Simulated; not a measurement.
# MnGaGe seen along its three axes

MnGaGe (space group P4/nmm, No. 129); a = 3.937 Å and c = 5.879 Å. Cell and atoms were relaxed with PBE.

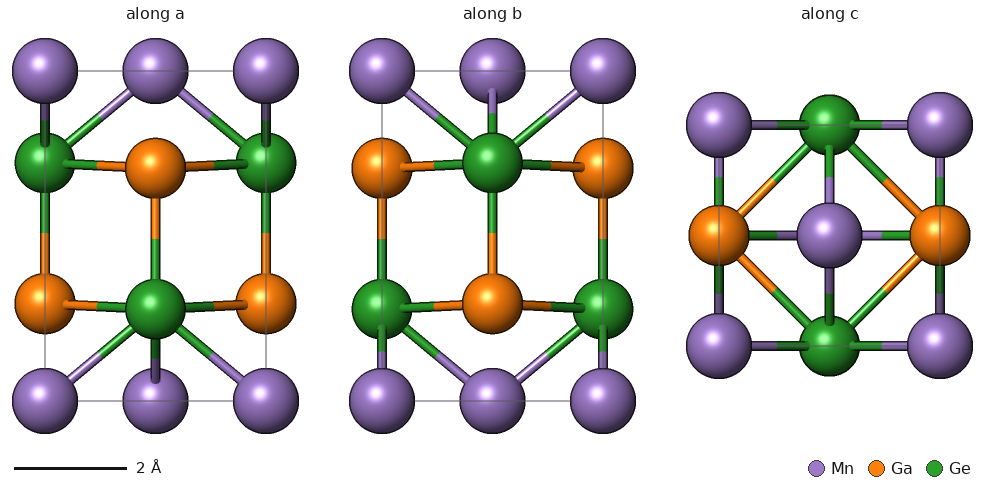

Down c the outline of the cell is a square, 3.94 Å on a side. The other two views show the cell's height c = 5.88 Å.

Atoms that lie behind one another merge in such a view: the 18 balls drawn show at 12 places down a, 12 places down b and 9 places down c.

The structure is taken as given: this run doesn't tell whether it is the form that the compound takes at room conditions.

The run (cell relaxation, PBE, spin-polarised, MnGaGe, 6 atoms, k-mesh 8×8×6, cutoff 420 eV) took 89 s on 4 threads of Arm Neoverse V1, shared host.
